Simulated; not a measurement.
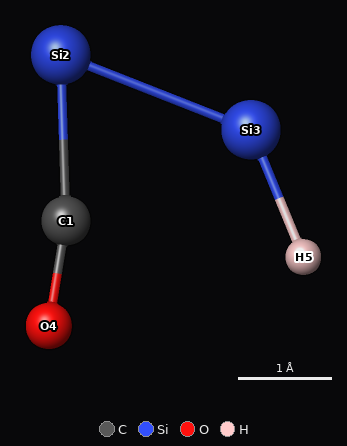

*The input geometry (ball-and-stick view, seen on its broad side; atoms are numbered from 1 in the order of the input).*

**Single-point calculation, with input and output: CHOSi$_{2}$**

CHOSi$_{2}$, multiplicity 2, computed with UKS r2SCAN-D4/def2-TZVPP.

The geometry comes from this level: PBE0-D4/def2-TZVP.

Input file:
```yaml
crystal:
  periodic: [false, false, false]
  atoms:
    - {symbol: C, position_ang: [0.298259, 0.824849, -0.210818]}
    - {symbol: Si, position_ang: [0.874871, -0.230100, -1.569085]}
    - {symbol: Si, position_ang: [-0.266497, -1.330976, -0.024643]}
    - {symbol: O, position_ang: [0.029005, 1.663984, 0.547768]}
    - {symbol: H, position_ang: [-0.935637, -0.927759, 1.256781]}
basis:
  gaussian: {orbitals: def2-TZVPP}
magnetization: {spin_polarized: true, initial_magnetization: 1}
hamiltonian: {xc: r2scan, dispersion: d4}
```

Command:
```bash
dft run in.yaml --threads 2 --pin off --events-out ev --progress --plain --max-ram 4352MiB
```

What the program printed:
```
Functional definition: r2SCAN
  name "r2SCAN"
  cite "Furness, Kaplan, Ning, Perdew & Sun, J. Phys. Chem. Lett. 11, 8208 (2020) doi:10.1021/acs.jpclett.0c02405"
  cite "Furness, Kaplan, Ning, Perdew & Sun, J. Phys. Chem. Lett. 11, 9248 (2020) doi:10.1021/acs.jpclett.0c03077"
  parent r2scan
  parameter k0 = 0.174
  parameter k1 = 0.065
  parameter a1 = 4.9479
  exchange = r2scan_x(k0 = k0, k1 = k1, a1 = a1)
  correlation = r2scan_c
966 factors; their error is unknown
mean field evaluation 1: about -18839.6473 eV, gradient 4.9e1 eV
mean field evaluation 2: about -18573.4798 eV, gradient 1.7e2 eV
mean field evaluation 4: about -18844.4345 eV, gradient 4.4e1 eV
mean field evaluation 8: about -18851.4306 eV, gradient 2.7e-1 eV
mean field evaluation 16: about -18851.3985 eV, gradient 3.5e-3 eV
mean field -18851.39848153 eV, -692.7761162594 hartree, gradient 1.8e-5 eV, S^2 0.769771; 2 other end points of the search recorded, 0 dependent functions left out
reference -18851.39849383 eV, -692.7761167116 hartree; 22, 21 occupied and 138, 139 virtual orbitals, 966 factors
Total energy: -18851.43070160 eV, -692.7773003252 hartree
```

Results in brief:

```tsv
quantity	value
outcome	converged
total energy	−18851.4307 eV
mean-field energy	−18851.3985 eV
dispersion energy	−0.0322 eV
⟨S²⟩	0.770
SCF solution under orbital rotations	stable
hardware	2 threads of Intel Xeon, 31 GiB of memory available, shared host
wall time	3.7 s (CPU time 7 s)
peak memory	0.26 GiB
```
